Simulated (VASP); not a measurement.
**A VASP study of EuO (PBEsol + U): structure first, properties next**

Aim: relax EuO with PBEsol + U, compute its properties on that cell and hold them against experiment. The steps: magnetic order: ferromagnetic, magnetic order: antiferromagnetic, q = (0, 0, 1/2), magnetic order: antiferromagnetic, q = (1/2, 1/2, 0), the orders side by side, relaxing cell and atoms (PBEsol + U), second relaxation, single point with fields (PBEsol + U), band structure (PBEsol + U), total and projected DOS (PBEsol + U), vibrations at Γ (PBEsol + U), volume scan with PBEsol + U, fit for PBEsol + U and band structure (PBEsol + U), changed input. The start is a cell from a database of measured crystal structures.

Main program and level: VASP 6.6.1; PBEsol, DFT+U (Eu f 6 eV), spin-polarised from a ferromagnetic start (one magnetic atom a cell); plane waves and PAW (Eu, O), in the first sound run; inputs show where later runs differ.

Experimental background.

For EuO, rock salt (literature value, 300 K), “Epitaxy, stoichiometry, and magnetic properties of Gd-doped EuO films on YSZ (001)” (2009, arxiv:0903.1632) quotes earlier work: lattice constant a (cubic lattice constant) 5.144 Å [Literature value at room temperature, quoted for substrate matching].

## 1. The structure

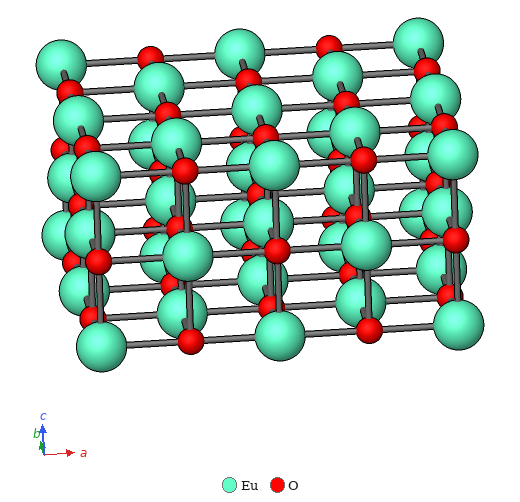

The starting structure, seen slightly off an axis (europium green, oxygen red). 2×2×1 cells are drawn. This picture shows the conventional cell, with its axes. Some periodic images of atoms are drawn too.

Structure file:

```cif
data_structure
_symmetry_space_group_name_H-M 'Fm-3m'
_symmetry_Int_Tables_number 225
_cell_length_a 5.1439
_cell_length_b 5.1439
_cell_length_c 5.1439
_cell_angle_alpha 90.000
_cell_angle_beta 90.000
_cell_angle_gamma 90.000
_cell_volume 136.11
loop_
_atom_site_label
_atom_site_type_symbol
_atom_site_symmetry_multiplicity
_atom_site_Wyckoff_symbol
_atom_site_fract_x
_atom_site_fract_y
_atom_site_fract_z
_atom_site_occupancy
Eu1 Eu 4 a 0.00000 0.00000 0.00000 1
O1 O 4 b 0.50000 0.00000 0.00000 1
```

## 2. Magnetic order: ferromagnetic

The properties of a magnet depend on its order, so a few collinear patterns are compared first on the cell as listed, beginning with all moments parallel. PBEsol restores the gradient expansion of exchange and is tuned for the cells of solids. A Hubbard U penalises fractional filling of the localised shell, which semilocal functionals favour.

The input, INCAR:

```
SYSTEM = EuO
PREC = Accurate
ENCUT = 520
EDIFF = 1E-06
NELM = 150
ISMEAR = 0
SIGMA = 0.05
LREAL = .FALSE.
ALGO = Normal
GGA = PS
NBANDS = 23
ISPIN = 2
MAGMOM = 7 0
LDAU = .TRUE.
LDAUTYPE = 2
LDAUL = 3 -1
LDAUU = 6 0
LDAUJ = 0 0
LDAUPRINT = 1
LASPH = .TRUE.
LMAXMIX = 6
AMIX = 0.2
BMIX = 1E-04
AMIX_MAG = 0.8
BMIX_MAG = 1E-04
LORBIT = 11
LWAVE = .FALSE.
LCHARG = .FALSE.
KPAR = 4
ISIF = 2
```

The input, POSCAR:

```
EuO
1.0
    0.0000000000      2.5719500000      2.5719500000
    2.5719500000      0.0000000000      2.5719500000
    2.5719500000      2.5719500000      0.0000000000
Eu O
1 1
Direct
    0.0000000000      0.0000000000      0.0000000000
    0.5000000000      0.5000000000      0.5000000000
```

The input, KPOINTS:

```
Automatic mesh
0
Gamma
8 8 8
0 0 0
```

PAW data sets: Eu and O (PBE family, release 64).

Command:

```console
$ mpirun -np 4 vasp_std
```

Log:

```text
[banner, memory and clock lines left out]
running    4 mpi-ranks, on    1 nodes
 distrk:  each k-point on    1 cores,    4 groups
 distr:  one band on    1 cores,    1 groups

 POSCAR found type information on POSCAR EuO
 POSCAR found :  2 types and       2 ions
|                                                                             |
|               ----> ADVICE to this user running VASP <----                  |
|                                                                             |
|     You enforced a specific xc type in the INCAR file but a different       |
|     [... a line on the potential file left out ...]
|     I HOPE YOU KNOW WHAT YOU ARE DOING!                                     |
|                                                                             |

 LDA part: xc-table for (Slater+PW92), standard interpolation
 POSCAR, INCAR and KPOINTS ok, starting setup
 FFT: planning ... GRIDC
 FFT: planning ... GRID_SOFT
 FFT: planning ... GRID
 WAVECAR not read
 entering main loop
       N       E                     dE             d eps       ncg     rms          rms(c)
DAV:   1     0.152182961129E+03    0.15218E+03   -0.89327E+03  3787   0.478E+03
DAV:   2     0.144616177403E+01   -0.15074E+03   -0.13094E+03  3755   0.441E+02
DAV:   3    -0.145385669741E+02   -0.15985E+02   -0.15663E+02  3827   0.107E+02
DAV:   4    -0.169079707547E+02   -0.23694E+01   -0.23453E+01  4968   0.233E+01
DAV:   5    -0.169611036975E+02   -0.53133E-01   -0.53105E-01  4032   0.540E+00    0.305E+01
DAV:   6    -0.218867574692E+02   -0.49257E+01   -0.36970E+00  4127   0.298E+01    0.195E+01
DAV:   7    -0.218484647660E+02    0.38293E-01   -0.97982E-01  4225   0.136E+01    0.152E+01
DAV:   8    -0.217539268354E+02    0.94538E-01   -0.36556E-01  3647   0.145E+01    0.120E+01
DAV:   9    -0.217507614063E+02    0.31654E-02   -0.70842E-02  5017   0.326E+00    0.860E+00
DAV:  10    -0.217477392314E+02    0.30222E-02   -0.18945E-02  4341   0.207E+00    0.394E+00
DAV:  11    -0.217502258635E+02   -0.24866E-02   -0.71358E-03  3938   0.178E+00    0.252E+00
DAV:  12    -0.217492359143E+02    0.98995E-03   -0.94698E-03  3894   0.207E+00    0.202E-01
DAV:  13    -0.217492512105E+02   -0.15296E-04   -0.55488E-04  4817   0.188E-01    0.315E-01
DAV:  14    -0.217492371167E+02    0.14094E-04   -0.52166E-05  4416   0.132E-01    0.170E-01
DAV:  15    -0.217492259311E+02    0.11186E-04   -0.11296E-05  4199   0.439E-02    0.137E-01
DAV:  16    -0.217492226382E+02    0.32929E-05   -0.68381E-06  4037   0.349E-02    0.314E-02
DAV:  17    -0.217492230294E+02   -0.39121E-06   -0.55780E-07  2184   0.107E-02
   1 F= -.21749223E+02 E0= -.21749144E+02  d E =-.157811E-03  mag=     7.0000
```

Run time: 30 s. Hardware: 4 MPI ranks of Intel Xeon Platinum 8259CL at 2.50GHz (Skylake/Cascade Lake), shared host; peak memory 0.8 GiB.

Lines that name or quote the potential files are left out of all logs, and their timing lines are given in words.

From OUTCAR (step 2):

```text
ion  position               nearest neighbor table
   1  0.000  0.000  0.000-   2 2.57   2 2.57   2 2.57   2 2.57   2 2.57   2 2.57
   2  0.500  0.500  0.500-   1 2.57   1 2.57   1 2.57   1 2.57   1 2.57   1 2.57

  LATTYP: Found a face centered cubic cell.
 ALAT       =     5.1439000000

 Subroutine GETGRP returns: Found 48 space group operations
 (whereof 48 operations were pure point group operations)

The static configuration has the point symmetry O_h .

 Found     29 irreducible k-points:

   k-points           NKPTS =     29   k-points in BZ     NKDIM =     29   number of bands    NBANDS=     23

   dimension x,y,z NGX =    28 NGY =   28 NGZ =   28
   dimension x,y,z NGXF=    56 NGYF=   56 NGZF=   56

   ENCUT  =  520.0 eV  38.22 Ry    6.18 a.u.   6.76  6.76  6.76*2*pi/ulx,y,z

   NELECT =      23.0000    total number of electrons

 k-points in reciprocal lattice and weights: Automatic mesh
   0.00000000  0.00000000  0.00000000       0.002
   0.12500000  0.00000000  0.00000000       0.016
   0.25000000  0.00000000  0.00000000       0.016
   0.37500000  0.00000000  0.00000000       0.016
   0.50000000  0.00000000  0.00000000       0.008
   0.12500000  0.12500000  0.00000000       0.012
   0.25000000  0.12500000  0.00000000       0.047
   0.37500000  0.12500000  0.00000000       0.047
   0.50000000  0.12500000  0.00000000       0.047
[...]
-0.37500000  0.50000000  0.12500000       0.023
  -0.25000000  0.50000000  0.25000000       0.012

atom =   1  type =  1  l = 3

 onsite density matrix

spin component  1

  0.9718 -0.0000 -0.0019  0.0000 -0.0000  0.0000 -0.0000
 -0.0000  0.9606 -0.0000 -0.0000  0.0000  0.0000  0.0000
 -0.0019 -0.0000  0.9728 -0.0000 -0.0000  0.0000 -0.0000
  0.0000 -0.0000 -0.0000  0.9703 -0.0000 -0.0000  0.0000
 -0.0000  0.0000 -0.0000 -0.0000  0.9728 -0.0000  0.0019
  0.0000  0.0000  0.0000 -0.0000 -0.0000  0.9742 -0.0000
 -0.0000  0.0000 -0.0000  0.0000  0.0019 -0.0000  0.9718

spin component  2

  0.0033  0.0000  0.0016  0.0000  0.0000 -0.0000  0.0000
  0.0000  0.0001  0.0000  0.0000  0.0000 -0.0000 -0.0000
  0.0016  0.0000  0.0025 -0.0000 -0.0000  0.0000  0.0000
  0.0000  0.0000 -0.0000  0.0046  0.0000  0.0000  0.0000
  0.0000  0.0000 -0.0000  0.0000  0.0025  0.0000 -0.0016
 -0.0000 -0.0000  0.0000  0.0000  0.0000  0.0013 -0.0000
  0.0000 -0.0000  0.0000  0.0000 -0.0016 -0.0000  0.0033

 occupancies and eigenvectors

  o =  0.0001  v =  0.0000  0.0000  0.0000  0.0000  0.0000  0.0000  0.0000  0.0000 -1.0000 -0.0000  0.0000  0.0000 -0.0000 -0.0000      0.0000  0.0000  0.0000  0.0000  0.0000  0.0000  0.0000  0.0000  0.0000  0.0000  0.0000  0.0000  0.0000  0.0000
  o =  0.0013  v =  0.0000  0.0000  0.0000  0.0000  0.0000  0.0000  0.0000 -0.0017  0.0000  0.0023  0.0000  0.0004 -1.0000  0.0003      0.0000  0.0000  0.0000  0.0000  0.0000  0.0000  0.0000  0.0000  0.0000  0.0000  0.0000  0.0000  0.0000  0.0000
  o =  0.0013  v =  0.0000  0.0000  0.0000  0.0000  0.0000  0.0000  0.0000  0.6124  0.0000 -0.7906 -0.0000 -0.0016 -0.0028 -0.0013      0.0000  0.0000  0.0000  0.0000  0.0000  0.0000  0.0000  0.0000  0.0000  0.0000  0.0000  0.0000  0.0000  0.0000
  o =  0.0013  v =  0.0000  0.0000  0.0000  0.0000  0.0000  0.0000  0.0000  0.0013 -0.0000 -0.0016 -0.0000  0.7906  0.0005  0.6124      0.0000  0.0000  0.0000  0.0000  0.0000  0.0000  0.0000  0.0000  0.0000  0.0000  0.0000  0.0000  0.0000  0.0000
  o =  0.0046  v =  0.0000  0.0000  0.0000  0.0000  0.0000  0.0000  0.0000 -0.7906 -0.0000 -0.6124  0.0004 -0.0005 -0.0000  0.0007      0.0000  0.0000  0.0000  0.0000  0.0000  0.0000  0.0000  0.0000  0.0000  0.0000  0.0000  0.0000  0.0000  0.0000
  o =  0.0046  v =  0.0000  0.0000  0.0000  0.0000  0.0000  0.0000  0.0000 -0.0007  0.0000 -0.0005  0.0028  0.6124  0.0000 -0.7906      0.0000  0.0000  0.0000  0.0000  0.0000  0.0000  0.0000  0.0000  0.0000  0.0000  0.0000  0.0000  0.0000  0.0000
  o =  0.0046  v =  0.0000  0.0000  0.0000  0.0000  0.0000  0.0000  0.0000 -0.0004 -0.0000 -0.0003 -1.0000  0.0017 -0.0000 -0.0022      0.0000  0.0000  0.0000  0.0000  0.0000  0.0000  0.0000  0.0000  0.0000  0.0000  0.0000  0.0000  0.0000  0.0000
  o =  0.9606  v = -0.0000  1.0000 -0.0000 -0.0000 -0.0000 -0.0000  0.0000  0.0000  0.0000  0.0000  0.0000  0.0000  0.0000  0.0000      0.0000  0.0000  0.0000  0.0000  0.0000  0.0000  0.0000  0.0000  0.0000  0.0000  0.0000  0.0000  0.0000  0.0000
  o =  0.9703  v =  0.0008 -0.0000  0.0006 -0.2339 -0.5954 -0.0000  0.7686  0.0000  0.0000  0.0000  0.0000  0.0000  0.0000  0.0000      0.0000  0.0000  0.0000  0.0000  0.0000  0.0000  0.0000  0.0000  0.0000  0.0000  0.0000  0.0000  0.0000  0.0000
  o =  0.9703  v =  0.0028 -0.0000  0.0022 -0.9723  0.1432  0.0000 -0.1849  0.0000  0.0000  0.0000  0.0000  0.0000  0.0000  0.0000      0.0000  0.0000  0.0000  0.0000  0.0000  0.0000  0.0000  0.0000  0.0000  0.0000  0.0000  0.0000  0.0000  0.0000
  o =  0.9703  v =  0.7906  0.0000  0.6124  0.0037  0.0001 -0.0000 -0.0001  0.0000  0.0000  0.0000  0.0000  0.0000  0.0000  0.0000      0.0000  0.0000  0.0000  0.0000  0.0000  0.0000  0.0000  0.0000  0.0000  0.0000  0.0000  0.0000  0.0000  0.0000
  o =  0.9742  v =  0.0003 -0.0000 -0.0003 -0.0000 -0.7872 -0.0918 -0.6098  0.0000  0.0000  0.0000  0.0000  0.0000  0.0000  0.0000      0.0000  0.0000  0.0000  0.0000  0.0000  0.0000  0.0000  0.0000  0.0000  0.0000  0.0000  0.0000  0.0000  0.0000
  o =  0.9742  v = -0.0002  0.0000  0.0003 -0.0000 -0.0726  0.9958 -0.0562  0.0000  0.0000  0.0000  0.0000  0.0000  0.0000  0.0000      0.0000  0.0000  0.0000  0.0000  0.0000  0.0000  0.0000  0.0000  0.0000  0.0000  0.0000  0.0000  0.0000  0.0000
  o =  0.9742  v =  0.6124 -0.0000 -0.7906  0.0000  0.0003  0.0004  0.0002  0.0000  0.0000  0.0000  0.0000  0.0000  0.0000  0.0000      0.0000  0.0000  0.0000  0.0000  0.0000  0.0000  0.0000  0.0000  0.0000  0.0000  0.0000  0.0000  0.0000  0.0000

 average (electrostatic) potential at core
       1 -36.6978       2 -71.4215

 E-fermi :   3.4771

 spin component 1
 k-point     1 :       0.0000    0.0000    0.0000
  band No.  band energies     occupation
    ...
      8       0.4666      1.00000
      9       2.6726      1.00000
     10       2.9978      1.00000
     11       2.9978      1.00000
     12       2.9978      1.00000
     13       3.5041      0.22251
     14       3.5041      0.22251
     15       3.5041      0.22251
     16       4.2338      0.00000
     17       6.3382      0.00000
    ...

 k-point     2 :       0.1250    0.0000    0.0000
  band No.  band energies     occupation
    ...
     11       2.9521      1.00000
     12       2.9991      1.00000
     13       3.3040      1.00000
     14       3.3722      0.99850
     15       3.3722      0.99850
     16       5.0453      0.00000
     17       6.3197      0.00000
     18       6.6899      0.00000
     19       6.6899      0.00000
     20       9.0737      0.00000
    ...

 k-point     3 :       0.2500    0.0000    0.0000
  band No.  band energies     occupation
    ...
     11       2.8616      1.00000
     12       3.0021      1.00000
     13       3.0997      1.00000
     14       3.1511      1.00000
     15       3.1511      1.00000
     16       6.4226      0.00000
     17       6.7011      0.00000
     18       7.5932      0.00000
     19       7.5932      0.00000
     20      10.2193      0.00000
    ...

 k-point     4 :       0.3750    0.0000    0.0000
  band No.  band energies     occupation
    ...
     11       2.7875      1.00000
     12       3.0051      1.00000
     13       3.0125      1.00000
     14       3.0125      1.00000
     15       3.0154      1.00000
     16       6.7446      0.00000
     17       8.4383      0.00000
     18       8.6370      0.00000
     19       8.6370      0.00000
     20      11.5901      0.00000
    ...

 k-point     5 :       0.5000    0.0000    0.0000
  band No.  band energies     occupation
    ...
     11       2.7626      1.00000
     12       2.9707      1.00000
     13       2.9707      1.00000
     14       3.0064      1.00000
     15       3.0074      1.00000
     16       6.9396      0.00000
     17       9.1303      0.00000
     18       9.1303      0.00000
     19       9.3164      0.00000
     20      12.4660      0.00000
    ...

 k-point     6 :       0.1250    0.1250    0.0000
  band No.  band energies     occupation
    ...
     11       2.9547      1.00000
     12       2.9622      1.00000
     13       3.2289      1.00000
     14       3.4201      0.94654
     15       3.4201      0.94654
     16       5.0686      0.00000
     17       5.7361      0.00000
     18       7.0831      0.00000
     19       7.0831      0.00000
     20       8.8361      0.00000
    ...

  Total       -0.7998958     -0.7998958     -0.7998958     -0.0000000     -0.0000000      0.0000000
  in kB      -37.6640012    -37.6640012    -37.6640012     -0.0000000     -0.0000000      0.0000000
  external PRESSURE =     -37.6640012 kB  Pullay stress =       0.0000000 kB

  energy-cutoff  :      520.00
  volume of cell :       34.03
      direct lattice vectors                 reciprocal lattice vectors
     0.000000000  2.571950000  2.571950000    -0.194405023  0.194405023  0.194405023
     2.571950000  0.000000000  2.571950000     0.194405023 -0.194405023  0.194405023
     2.571950000  2.571950000  0.000000000     0.194405023  0.194405023 -0.194405023

 POSITION                                       TOTAL-FORCE (eV/Angst)
 -----------------------------------------------------------------------------------
      0.00000      0.00000      0.00000        -0.000000      0.000000     -0.000000
      2.57195      2.57195      2.57195         0.000000     -0.000000      0.000000
 -----------------------------------------------------------------------------------
    total drift:                                0.000000      0.000000      0.000000

  FREE ENERGIE OF THE ION-ELECTRON SYSTEM (eV)
  ---------------------------------------------------
  free  energy   TOTEN  =       -21.7492230294 eV

  energy  without entropy=      -21.7490652185  energy(sigma->0) =      -21.74914412

 total charge
# of ion       s       p       d       f       tot
--------------------------------------------------
    1        2.029   5.767   0.310   6.803  14.909
    2        1.550   3.383   0.000   0.000   4.933
--------------------------------------------------
tot          3.579   9.150   0.310   6.803  19.841

 magnetization (x)
# of ion       s       p       d       f       tot
--------------------------------------------------
    1       -0.011  -0.100   0.075   6.769   6.733
    2       -0.005  -0.096   0.000   0.000  -0.101
--------------------------------------------------
tot         -0.016  -0.196   0.075   6.769   6.632

[... 6 further parts left out ...]
```

The k-mesh is coarse for a metal. The PAW data sets were made with PBE, which is usual practice but a small mismatch for other functionals. At this level the cell is under a tension of 3.8 GPa, so at these settings it is away from equilibrium.

This step gave:

| Property | Result |
| --- | --- |
| SCF cycles | 17 |
| electrons | 23 |
| bands | 23 |
| irreducible k-points | 29 |
| symmetry operations | 48 |
| free energy (TOTEN) | -21.75 eV |
| energy at zero smearing | -21.75 eV |
| Fermi energy | 3.477 eV |
| pressure | -3.766 GPa |
| moment of the cell, from the last line of the log | 7 μB |
| metallic | yes |

Spin moment in the PAW sphere by atom:

| atom | spin moment in the PAW sphere (μB) |
| --- | --- |
| Eu1 | 6.73 |
| O2 | -0.10 |

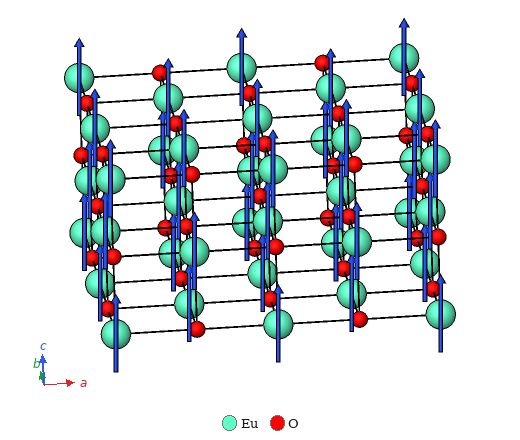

Spin moment in the PAW sphere as arrows, the longest 6.73 μB. Up and down stand for the sign. Arrows give size and sign along the axis of quantisation, drawn up and down the page. 2×2×1 conventional cells are drawn. Some periodic images of atoms are drawn too.

The run ends ferromagnetic with a largest moment of 6.73 μB, and the mesh shows no gap.

(Part 1 of 12 ends here.)

[Lines on the potential files, build, host, timing and source positions are cut from VASP's logs without a mark.]

[Logs are printed without paths, hosts, clocks, repeated set-up lines and the standing remarks that a program may print on its own settings, such as how far it seeks lower states.]

[Hosts, paths, dates, database ids (printed as entryN), source tags and the programs' standing remarks are cut or masked in the printed files.]

[A measured line is paired with the nearest computed mode of its activity, which favours agreement.]

[In band tables of VASP the shares of atoms and orbitals are scaled to a sum of 1 inside the atoms' spheres.]
